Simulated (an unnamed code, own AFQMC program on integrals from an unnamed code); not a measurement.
# ZrF (sextet): AFQMC on the coupled-cluster ladder, def2-SVP, part 2 of 2

unnamed code, Gaussian basis, and an in-house AFQMC program on its integrals; all values are calculated; def2-SVP, frozen cores. The steps go on from the part before.

**8. B3LYP (unrestricted)**

File in.yaml:

```yaml
crystal:
  periodic: [false, false, false]
  atoms:
    - {symbol: Zr, position_ang: [0.000000, 0.000000, 0.000000]}
    - {symbol: F, position_ang: [0.000000, 0.000000, 1.888800]}
basis:
  gaussian: {orbitals: def2-SVP}
magnetization: {spin_polarized: true, initial_magnetization: 5}
hamiltonian: {xc: {name: B3LYP}}
```

Launch:

```sh
> dft run in.yaml --threads 1 --pin off --events-out ev --progress --plain --max-ram 8192MiB --backend cpu
```

Standard output, shortened:

```text
Functional definition: B3LYP
  name "B3LYP"
  cite "Stephens, Devlin, Chabalowski & Frisch, J. Phys. Chem. 98, 11623 (1994) doi:10.1021/j100096a001"
  cite "Becke, Phys. Rev. A 38, 3098 (1988) doi:10.1103/PhysRevA.38.3098"
  cite "Lee, Yang & Parr, Phys. Rev. B 37, 785 (1988) doi:10.1103/PhysRevB.37.785"
  cite "Vosko, Wilk & Nusair, Can. J. Phys. 58, 1200 (1980) doi:10.1139/p80-159"
[...]
456 factors; integrals over basis functions are off by at most 8.1e-4 eV
[...]
mean field -3985.34048408 eV, -146.4585614290 hartree, gradient 2.6e-6 eV, S^2 8.751770; 7 other end points of the search recorded, 0 dependent functions left out
reference -3985.34066766 eV, -146.4585681754 hartree; 13, 8 occupied and 32, 37 virtual orbitals, 456 factors
Total energy: -3985.34066766 eV, -146.4585681754 hartree
```

It took 10 s on 1 thread of AMD EPYC 7R13 (Zen 3), shared host; peak memory 1.6 GiB.

From the report: ⟨S²⟩ of the determinant 8.752 (pure sextet: 8.75).

**9. wB97M-V (unrestricted)**

Changes to in.yaml since step 8:

```diff
@@ -8,2 +8,3 @@
 magnetization: {spin_polarized: true, initial_magnetization: 5}
-hamiltonian: {xc: {name: B3LYP}}
+hamiltonian: {xc: {name: wB97M-V}}
+output: {orbitals: {seedname: orbitals}}
```

The command is unchanged.

Standard output, shortened:

```text
Functional definition: wB97M-V
  name "wB97M-V"
  cite "Mardirossian & Head-Gordon, J. Chem. Phys. 144, 214110 (2016) doi:10.1063/1.4952647"
  cite "Becke, J. Chem. Phys. 107, 8554 (1997) doi:10.1063/1.475007"
  cite "Vydrov & Van Voorhis, J. Chem. Phys. 133, 244103 (2010) doi:10.1063/1.3521275"
  # Of w^i u^j: cxij and so on, Table III.
[...]
  gx(w, u) = 1 - cx + cx01*u + cx10*w
  gss(w, u) = css00 + css04*u^4 + css10*w + css20*w^2 + css43*w^4*u^3
  gos(w, u) = cos00 + cos10*w + (cos20 + cos21*u)*w^2 + (cos60 + cos61*u)*w^6
[...]
      + integral(e_c_pw_mod_opposite_spin*gos(b97_w_opposite, b97_u_opposite)) + vv10(b, c)
456 factors; integrals over basis functions are off by at most 8.1e-4 eV
110 factors; integrals over basis functions are off by at most 7.2e-5 eV
[...]
mean field -3981.83348846 eV, -146.3296817171 hartree, gradient 6.8e-6 eV, S^2 8.752724; 6 other end points of the search recorded, 0 dependent functions left out
reference -3981.83352714 eV, -146.3296831389 hartree; 13, 8 occupied and 32, 37 virtual orbitals, 456 factors
Total energy: -3981.83352714 eV, -146.3296831389 hartree
```

Run time: 27 s. Hardware: 1 thread of AMD EPYC 7R13 (Zen 3), shared host; peak memory 1.6 GiB.

From the report: ⟨S²⟩ of the determinant 8.753 (pure sextet: 8.75).

**10. B2PLYP (unrestricted)**

Changes to in.yaml since step 9:

```diff
@@ -8,3 +8,3 @@
 magnetization: {spin_polarized: true, initial_magnetization: 5}
-hamiltonian: {xc: {name: wB97M-V}}
-output: {orbitals: {seedname: orbitals}}
+hamiltonian: {xc: {name: B2PLYP}}
+correlation: {electrons: outside_noble_gas}
```

Launched as before.

Standard output, shortened:

```text
Functional definition: B2PLYP
  name "B2PLYP"
  cite "Grimme, J. Chem. Phys. 124, 034108 (2006) doi:10.1063/1.2148954"
  cite "Becke, Phys. Rev. A 38, 3098 (1988) doi:10.1103/PhysRevA.38.3098"
  cite "Lee, Yang & Parr, Phys. Rev. B 37, 785 (1988) doi:10.1103/PhysRevB.37.785"
[...]
456 factors; integrals over basis functions are off by at most 8.1e-4 eV
[...]
mean field -3976.96371471 eV, -146.1507208329 hartree, gradient 3.9e-9 eV, S^2 8.753268; 9 other end points of the search recorded, 0 dependent functions left out
5 core orbitals not correlated, not the lowest: weight in the atoms' cores, before any rotation towards them, 0.782 or more for the frozen orbitals, at most 0.199 for the correlated occupied ones
reference -3976.96382969 eV, -146.1507250582 hartree; 8, 3 occupied and 32, 37 virtual orbitals, 456 factors
second order -5.46116962 eV of doubles, -0.00000000 eV of singles
Total energy: -3978.43834549 eV, -146.2049125143 hartree
```

Run time: 18 s. Hardware: 1 thread of AMD EPYC 7R13 (Zen 3), shared host; peak memory 1.6 GiB.

From the report: ⟨S²⟩ of the determinant 8.753 (pure sextet: 8.75).

**11. Phaseless AFQMC, CISD trial on UHF**

It reads the integrals that the CCSD(T) run on this determinant wrote.

Launch:

```sh
> afqmc ham --method phaseless --trial cisd --walkers 4000 --populations 20 --least-time 60 --time-step 0.005 --steps-per-block 50 --equilibration-blocks 40 --max-blocks 4000 --target-error 0.0002 --factor-cut 1e-05 --start spin_pure --seed 5207 --release-times 0.24,0.6,1.2,2,3,4.2 --release-step 0.04 --release-every 3 --taylor-order 6
```

Standard output:

```text
orbitals 40  electrons 8 3  factors 318 of 456
reference energy -145.61775762 Eh
CCSD correlation -0.18821567 Eh in 20 cycles, weight of the determinant in the CISD state 0.9199
energy of the start -145.805945 Eh
 block  time / (1/Eh)  mean weight  energy / Eh
     1     0.250  0.9997  -145.805180
     2     0.500  1.0000  -145.806350
     3     0.750  1.0000  -145.807499
     4     1.000  1.0002  -145.807477
     5     1.250  0.9997  -145.807398
     6     1.500  1.0000  -145.807833
     7     1.750  1.0000  -145.808265
     8     2.000  1.0003  -145.808269
     9     2.250  1.0001  -145.807920
    10     2.500  0.9998  -145.808035
    17     4.250  0.9996  -145.808784
    25     6.250  1.0001  -145.808821
    33     8.250  1.0002  -145.809050
    41    10.250  1.0003  -145.809319
    49    12.250  1.0000  -145.808493
    57    14.250  0.9997  -145.807859
    65    16.250  1.0000  -145.808478
    73    18.250  1.0001  -145.808283
    81    20.250  1.0002  -145.808588
    89    22.250  0.9992  -145.808433
    97    24.250  1.0002  -145.808540
   105    26.250  0.9995  -145.808242
   113    28.250  1.0004  -145.807794
   121    30.250  0.9999  -145.808814
   129    32.250  1.0004  -145.809027
   137    34.250  0.9995  -145.809086
   145    36.250  1.0001  -145.808985
   153    38.250  1.0003  -145.808751
   161    40.250  1.0002  -145.812583
   169    42.250  1.0003  -145.808792
   177    44.250  0.9998  -145.808442
   185    46.250  1.0005  -145.809204
   193    48.250  0.9999  -145.807875
   201    50.250  0.9997  -145.808686
   209    52.250  1.0001  -145.809165
   217    54.250  0.9998  -145.807179
   225    56.250  1.0002  -145.809440
   233    58.250  1.0002  -145.808327
   241    60.250  0.9996  -145.808778
   249    62.250  1.0000  -145.808128
   257    64.250  0.9993  -145.809006
   265    66.250  1.0008  -145.808662
   273    68.250  0.9996  -145.808366
   281    70.250  1.0000  -145.808115
   289    72.250  0.9999  -145.808285
   297    74.250  1.0003  -145.808046
   305    76.250  1.0001  -145.808192
   313    78.250  0.9997  -145.808578
   321    80.250  0.9997  -145.808668
   329    82.250  1.0004  -145.808606
   337    84.250  1.0003  -145.807366
   345    86.250  0.9999  -145.808962
   353    88.250  1.0000  -145.807927
error from the spread of 20 populations
released: time / (1/Eh)  energy / Eh  error  mean overlap
  0.24  -145.817293  0.008556  0.9992
  0.60  -145.804780  0.004033  0.9952
  1.20  -145.807474  0.003293  0.9922
  2.00  -145.808700  0.000311  0.9882
  3.00  -145.812656  0.003234  0.9916
  4.20  -145.836077  0.026731  0.9759
energy -145.808605 +/- 0.000055 Eh
```

Hardware: 1 × NVIDIA H100 80GB HBM3 with 2 threads of AMD EPYC 7R13 (Zen 3), shared host.

Energy -3967.6543 ± 0.0015 eV. Caveats: constraint bias not in the error.

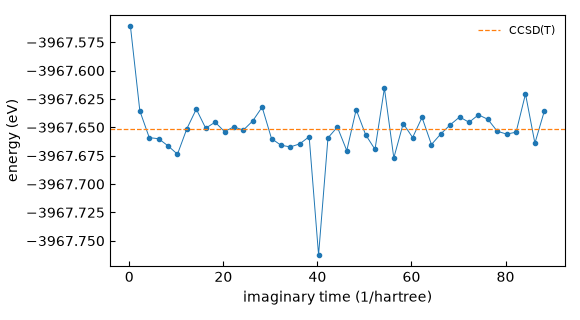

Block energies along the walk.

**12. Phaseless AFQMC, single-determinant trial on UHF**

It reads the integrals that the CCSD(T) run on this determinant wrote.

Launch:

```sh
> afqmc ham --method phaseless --trial hf --walkers 4000 --populations 20 --least-time 40 --time-step 0.005 --steps-per-block 20 --equilibration-blocks 160 --max-blocks 4000 --target-error 0.001 --factor-cut 1e-05 --start spin_pure --seed 3692 --taylor-order 6
```

Standard output:

```text
orbitals 40  electrons 8 3  factors 318 of 456
reference energy -145.61775762 Eh
CCSD correlation -0.18821567 Eh in 20 cycles, weight of the determinant in the CISD state 0.9199
energy of the start -145.617824 Eh
 block  time / (1/Eh)  mean weight  energy / Eh
     1     0.100  1.0015  -145.685628
     2     0.200  1.0014  -145.726038
     3     0.300  1.0016  -145.748237
     4     0.400  1.0016  -145.765329
     5     0.500  1.0009  -145.775535
     6     0.600  1.0014  -145.783829
     7     0.700  1.0007  -145.785891
     8     0.800  1.0004  -145.785336
     9     0.900  1.0006  -145.790061
    10     1.000  1.0001  -145.797074
    13     1.300  1.0004  -145.798322
    19     1.900  1.0001  -145.802705
    25     2.500  1.0001  -145.802040
    31     3.100  1.0000  -145.803468
    37     3.700  1.0003  -145.806325
    43     4.300  1.0002  -145.810568
    49     4.900  1.0002  -145.809444
    55     5.500  0.9999  -145.803871
    61     6.100  0.9998  -145.803367
    67     6.700  0.9996  -145.803231
    73     7.300  0.9997  -145.808126
    79     7.900  0.9999  -145.802492
    85     8.500  1.0002  -145.804697
    91     9.100  0.9999  -145.804769
    97     9.700  1.0002  -145.805755
   103    10.300  1.0000  -145.807259
   109    10.900  0.9998  -145.805352
   115    11.500  0.9999  -145.802872
   121    12.100  0.9997  -145.803366
   127    12.700  1.0002  -145.804938
   133    13.300  1.0006  -145.803888
   139    13.900  0.9996  -145.804731
   145    14.500  0.9999  -145.800820
   151    15.100  1.0004  -145.804128
   157    15.700  1.0001  -145.803252
   163    16.300  0.9996  -145.802009
   169    16.900  1.0001  -145.801871
   175    17.500  1.0003  -145.799713
   181    18.100  1.0001  -145.803519
   187    18.700  1.0001  -145.805642
   193    19.300  1.0001  -145.798437
   199    19.900  1.0005  -145.805762
   205    20.500  0.9996  -145.800742
   211    21.100  1.0000  -145.803512
   217    21.700  1.0002  -145.806318
   223    22.300  0.9996  -145.799995
   229    22.900  1.0005  -145.803623
   235    23.500  1.0000  -145.803054
error from the spread of 20 populations
energy -145.802451 +/- 0.000813 Eh
```

Energy -3967.4868 ± 0.0221 eV. Caveats: constraint bias not in the error.

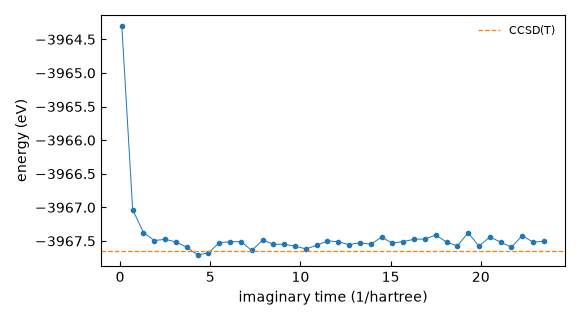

Block energies along the walk.

**13. Free-projection AFQMC, CISD trial on UHF**

It reads the integrals that the CCSD(T) run on this determinant wrote.

Launch:

```sh
> afqmc ham --method free --trial cisd --walkers 4000 --time-step 0.03 --max-blocks 4000 --target-error 0.0004 --factor-cut 1e-05 --seed 7990 --times 0,0.21,0.42,0.81,1.2,1.8,2.4,3 --taylor-order 8
```

Standard output:

```text
orbitals 40  electrons 8 3  factors 318 of 456
reference energy -145.61775762 Eh
CCSD correlation -0.18821567 Eh in 20 cycles, weight of the determinant in the CISD state 0.9199
repeat  energy at the last time / Eh  error
    10  -145.809154  0.000065
    20  -145.809086  0.000055
    30  -145.809040  0.000043
time / (1/Eh)  energy / Eh  error  mean overlap
  0.00  -145.805949  0.000027  1.0871
  0.21  -145.807642  0.000024  1.0860
  0.42  -145.808165  0.000033  1.0864
  0.81  -145.808635  0.000033  1.0840
  1.20  -145.808767  0.000031  1.0845
  1.80  -145.809021  0.000054  1.0824
  2.40  -145.808964  0.000058  1.0829
  3.00  -145.809039  0.000042  1.0822
energy -145.809039 +/- 0.000042 Eh
```

Energy -3967.6661 ± 0.0011 eV. Caveats: remainder of the start not in the error.

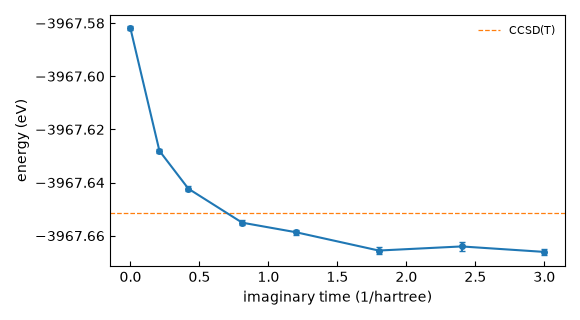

Energy against projection time, with error bars.

**14. AFQMC on the ladder**

On the UHF determinant, counted from CCSDT(Q) (a yardstick, not exact):

```csv
level,energy (eV),from CCSDT(Q) (kJ/mol),statistical error (kJ/mol)
HF,-3962.4610,+505.0,
MP2,-3967.0477,+62.4,
CCSD,-3967.5827,+10.8,
CCSD(T),-3967.6513,+4.2,
CCSDT(Q),-3967.6949,0.0,
"Phaseless AFQMC, CISD trial, step 0.005, 4000 walkers",-3967.6543,+3.9,0.1
"Phaseless AFQMC, single-determinant trial, step 0.005, 4000 walkers",-3967.4868,+20.1,2.1
"Free-projection AFQMC, CISD trial, step 0.03, 4000 walkers",-3967.6661,+2.8,0.1
```

The functionals' totals stand on their own zeros and serve differences with other points: PBE -3982.676 eV; r2SCAN -3984.657 eV; PBE0 -3982.313 eV; B3LYP -3985.341 eV; wB97M-V -3981.834 eV; B2PLYP -3978.438 eV.

**15. Outcome**

What follows sums up all 2 parts.

| quantity | value |
| --- | --- |
| CCSD(T) on UHF from CCSDT(Q) | +4.2 kJ/mol |
| Phaseless AFQMC, CISD trial on UHF from CCSDT(Q) | +3.9 ± 0.1 kJ/mol |
| Phaseless AFQMC, single-determinant trial on UHF from CCSDT(Q) | +20.1 ± 2.1 kJ/mol |
| Free-projection AFQMC, CISD trial on UHF from CCSDT(Q) | +2.8 ± 0.1 kJ/mol |

On UHF the phaseless walk with the CISD trial lies +3.9 kJ/mol from CCSDT(Q), 27 times its error bar. A single-determinant trial moves the result by +16.2 kJ/mol. Free projection has no constraint; at the last time it gives +2.8 ± 0.1 kJ/mol, and from a start that isn't spin pure other spins can mix in. Error bars are statistical and leave out the constraint, the time step and what remains of the start. Zr carries a core potential, and spin-orbit coupling is left out.
